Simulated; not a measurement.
# ZnS (F-43m): Ge_Zn, q = 0, part 2 of 2

One charge state (0) of a substitutional impurity in ZnS (F-43m), run in a cell of 54 host atoms with 1 Zn taken out and 1 Ge put in.

Plane-wave PAW DFT, r2SCAN; relaxation and single points of a defect supercell.

So far: Starting point; Geometry, r2SCAN.

### Step 3. Single point

Level of this step: plane-wave PAW DFT, r2SCAN; single point of a neutral defect supercell on the structure relaxed with r2SCAN; PAW set soft_1.

Defect states can disperse in a cell of this size, so the energy is taken again at a 2×2×2 shifted mesh, on the relaxed structure. This run also reports how far each state near the gap is spread.

The sampling is now a 2×2×2 shifted mesh.

Input file q0.point/input.yaml:

```yaml
crystal:
  checkpoint: "../q0.relax.run"
  host: checkpoint
basis:
  ecutwfc: 500
  xc_grid: 2
hamiltonian:
  xc: r2scan
  pseudopotentials: { kind: paw, paw: { folder: soft_1 } }
kpoints:
  mp_grid: { grid: [2, 2, 2], shift: [0.5, 0.5, 0.5] }
scf:
  occupations: { method: fermi_dirac, width: 0.01 }
  max_iter: 100
output:
  forces: true
  eigenvalues: true
  charged_corrections:
    epsilon: 6.09
    static_epsilon: 9.21
    defect_position: [0.666667, 0.333333, 0.666667]
  eigenstates: { localisation: true }
  populations: true
  band_densities: [{ bands: [v1, v1] }, { bands: [c1, c1] }]
  write_density: true
  write_potential: true
  volumetric_format: npy
checkpoint:
  read: "../q0.relax.run"
  write: "../q0.point.run"
  compress: false
  write_wavefunctions: false
  write_every: 100000
```

Run with:

```bash
$ dft run input.yaml --threads 4 --pin off --max-ram 15073MiB --backend cpu --events-out ev --progress --plain --runs-dir out
```

Numbers of over 12 decimals in the logs are rounded to 6 here.

The log of the run:

```text
[...]
crystal.checkpoint: the structure is that of <dir>, a `relax` run, at its step 8: its result, under r2scan at a charge of 0 e; 54 atoms read, 0 with a starting moment; crystal.structure_sha256 for this input is
[...]
Crystal: 54 atoms, lattice volume = 1057.178 Å³
Basis set: ecut = 500 eV, 26813 PW (Γ), exchange–correlation on 180×180×180 points (8 copies of the dense FFT grid, shifted against one another)
Bands: 298, of which v1, the nominal top of the filled ones, is band 244 counted from 1 (243 counted from 0)
Symmetry: 1 space group operations
[...]
k-points: 4 of 8 (time reversal used)
[...]
SCF iter   8: F=-115277.485512 eV  HF=-115277.485512 eV  |F-HF|=1.49e-8  |Δ(HF+E_count)|=   5.70e-7  Δρ=2.51e-6  dr2=5.61e-8  dr2_τ=3.56e-9  ethr=2.05e-11  ⟨swp⟩=17.2  Hψ=12237  notcnv=0
SCF 1 converged in 8 iterations: F = -115277.485512 eV  dr2 = 5.61e-8
[...]
SCF converged after 8 iterations
Free energy (F): -115277.485512 eV
[...]
Internal energy: -115277.485512 eV  (E = F + TS)
E sigma→0 (E₀):  -115277.485512 eV
Fermi energy:    7.924860 eV
[...]
--- Forces (eV/Å), atoms counted from 1 ---
  atom   1  Zn     0.02714064     0.02120497     0.02721499
  atom   2  S     -0.00739493    -0.05697090    -0.00763192
  [... 8 atoms left out ...]
  atom  11  Zn     0.00565246     0.01328111     0.01431430
  [... 10 atoms left out ...]
  atom  22  S     -0.13312857    -0.13273602    -0.13276082
  [... 1 atom left out ...]
  atom  24  S      0.08678195     0.08903386    -0.04985886
  [... 3 atoms left out ...]
  atom  28  S      0.08656991    -0.04877818     0.08869220
  atom  29  Zn     0.00079763     0.04769301     0.04786109
  [... 10 atoms left out ...]
  atom  40  S     -0.04966646     0.08825898     0.08774180
  atom  41  Zn     0.04740730     0.00071190     0.04756835
  [... 1 atom left out ...]
  atom  43  Zn     0.01387266     0.01307512     0.00542590
  [... 1 atom left out ...]
  atom  45  Zn     0.04818935     0.04775658    -0.00016084
  [... 1 atom left out ...]
  atom  47  Ge    -0.03742042    -0.03889563    -0.03714850
  [... 7 atoms left out ...]
  max |Σ_I F_I| component: 5.48e-4 eV/Å
--- Band table (eV) ---
[...]
[... further k-points left out ...]
--- Löwdin populations: 54 sites ---
  site symbol       q [e]
     0     Zn     10.6756
     1      S      7.1285
  [... 8 atoms left out ...]
    10     Zn     10.6740
  [... 10 atoms left out ...]
    21      S      6.8532
  [... 1 atom left out ...]
    23      S      6.9243
  [... 3 atoms left out ...]
    27      S      6.9242
    28     Zn     10.6763
  [... 10 atoms left out ...]
    39      S      6.9243
    40     Zn     10.6763
  [... 1 atom left out ...]
    42     Zn     10.6740
  [... 1 atom left out ...]
    44     Zn     10.6763
  [... 1 atom left out ...]
    46     Ge     13.7676
  [... 7 atoms left out ...]
  spilling = 0.010348 (of n_electrons = 488.000000)
--- Band densities, each state counted as filled ---
  window                                       electrons  max residual (eV)  cut levels
  bands: [v1, v1]                               2.000000             1.9e-9           0
  bands: [c1, c1]                               2.000000             1.5e-4           0
```

The job ended after 3.2 min (4 threads of Arm Neoverse V2, shared host; peak memory 7.2 GiB).

Under r2SCAN at a 2×2×2 shifted mesh the largest force component on this structure is 0.13 eV/Å, so it isn't at rest in these settings.

From eigenstates.tsv, first k-point; energies on the run's zero. The participation number counts the atoms that a state is spread over, of 54; bands count from 0.

```csv
spin,band,energy (eV),occupation,participation,largest share on,share
both,238,5.043,2.00,44.4,S48,0.03
both,239,5.137,2.00,42.8,S44,0.03
both,240,5.137,2.00,42.8,S20,0.03
both,241,5.559,2.00,41.6,S16,0.03
both,242,5.559,2.00,41.6,S2,0.03
both,243,6.643,2.00,7.0,Ge47,0.22
both,244,8.810,0.00,48.8,Ge47,0.05
both,245,9.167,0.00,9.2,Ge47,0.30
both,246,9.502,0.00,9.8,Ge47,0.28
both,247,9.503,0.00,9.8,Ge47,0.28
both,248,9.544,0.00,45.0,Zn3,0.03
```

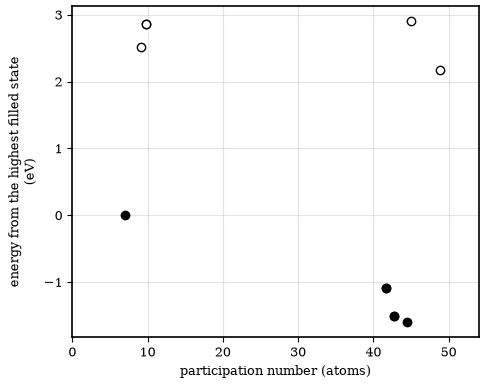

States next to the filling edge at the first k-point: energy against spread. Filled marks are occupied, open marks empty.

Under r2SCAN at the first k-point of a 2×2×2 shifted mesh, the highest filled state is spread over 7 of 54 atoms, and the lowest empty one, 2.17 eV above it, is spread over 49 of 54 atoms.

Löwdin populations of the atoms near the centre, and their excess over far atoms of the same element, which can also hold differences between inequivalent host sites (the log counts sites from 0):

```csv
atom,distance from the centre (Å),electrons,excess
Ge47,0.31,13.768,-
S22,2.19,6.853,-0.279
S40,2.61,6.924,-0.208
S24,2.61,6.924,-0.208
S28,2.61,6.924,-0.208
Zn41,3.76,10.676,0.001
Zn45,3.76,10.676,0.001
Zn29,3.76,10.676,0.001
```

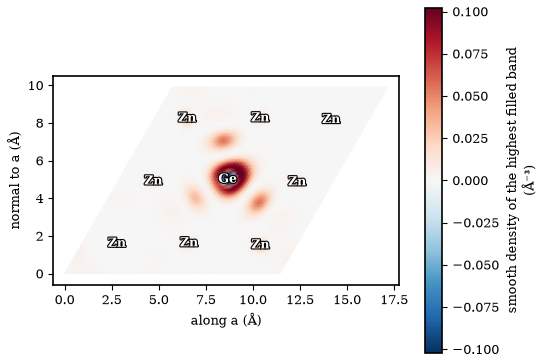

Smooth density of the highest filled band in the ac plane at fractional y = 0.333, through the centre, with atoms of Zn and Ge within 0.45 Å of it.

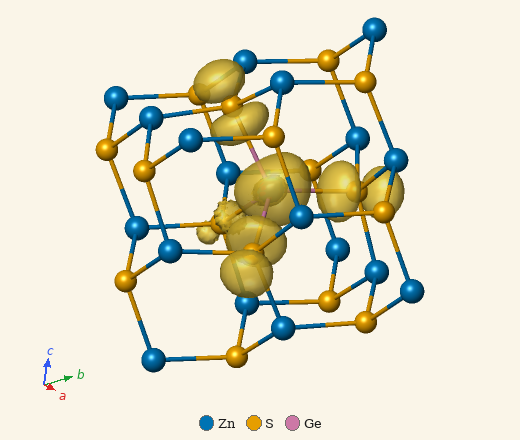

Surfaces of smooth density of the highest filled band = ±0.039 Å⁻³, which hold about 50 % of the integral of its size. The two colours are the two signs. Atoms within 5.5 Å of the centre are drawn.

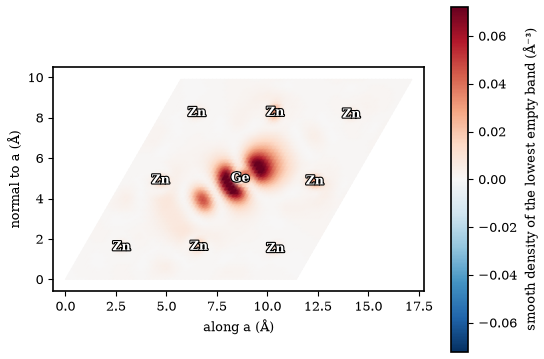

Smooth density of the lowest empty band in the ac plane at fractional y = 0.333, through the centre, with atoms of Zn and Ge within 0.45 Å of it.

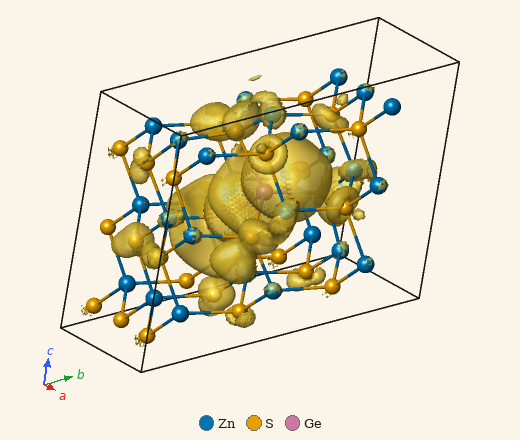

Surfaces of smooth density of the lowest empty band = ±0.004 Å⁻³, which hold about 50 % of the integral of its size. The two colours are the two signs.

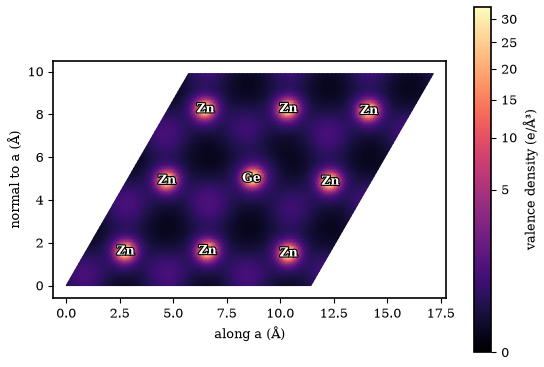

Valence density in the ac plane at fractional y = 0.333, through the centre, with atoms of Zn and Ge within 0.45 Å of it. It is the smooth field of the valence electrons, not physical close to the nuclei. The colour scale is stretched toward low values.

From the caveats of place-levels on the r2SCAN run of this state at a 2×2×2 shifted mesh, each cut to its opening words:

- charge 0: its alignment with the host at atomic sites is doubtful: the mean over the far sites moves by +0.0618 eV from their farther parts to their nearer, more than [...]

### Step 4. Outcome

```json
{
  "charge": "0",
  "total moment": "none, the run has no spin polarisation",
  "energy gained in the first finished relaxation of this state as set up": "1.45 eV, from the randomly displaced start",
  "largest displacement from the ideal sites": "0.32 Å",
  "neighbours of Ge47": "S 2.50, S 2.53, S 2.53, S 2.53, Zn 3.60, Zn 3.60, Zn 3.60 Å",
  "move of Ge47 off its site": "0.32 Å",
  "highest filled state at the first k-point": "spread over 7 of 54 atoms",
  "lowest empty state at the first k-point": "2.17 eV above it, spread over 49 of 54 atoms"
}
```

**Reading.** At charge 0 the cell relaxes by 1.45 eV from its start (a figure that depends in part on that start) in its first finished relaxation; after the last one (r2SCAN) atoms stand up to 0.32 Å from the ideal sites; at the first k-point the highest filled state is spread over 7 of 54 atoms and the lowest empty one lies 2.17 eV above it. place-levels (r2SCAN) holds charge 0 at 0 μB, and puts (+1/0) at 1.35 eV and (0/−1) at 2.99 eV (with band filling) above the valence top, with a gap of 2.70 eV. The energy fell by 1.447 eV from the randomly displaced start; against the sites as typed, Ge47 ends farthest off, by 0.32 Å, once the mean shift is taken out. Limits: r2SCAN makes the gap too small and tends to spread out bound carriers; force components of up to 0.13 eV/Å remain in a run at the final settings.

[Logs are printed without paths, hosts, clocks, repeated set-up lines and the standing remarks that a program may print on its own settings, such as how far it seeks lower states.]

[Hosts, paths, dates, database ids (printed as entryN), source tags and the programs' standing remarks are cut or masked in the printed files.]

[A defect's name tells the site on which it was built; relaxed atoms can leave that site.]

[For some hosts the program warned that the k-mesh of the response run may be too coarse for force constants and the static dielectric constant; such warnings are not shown here.]
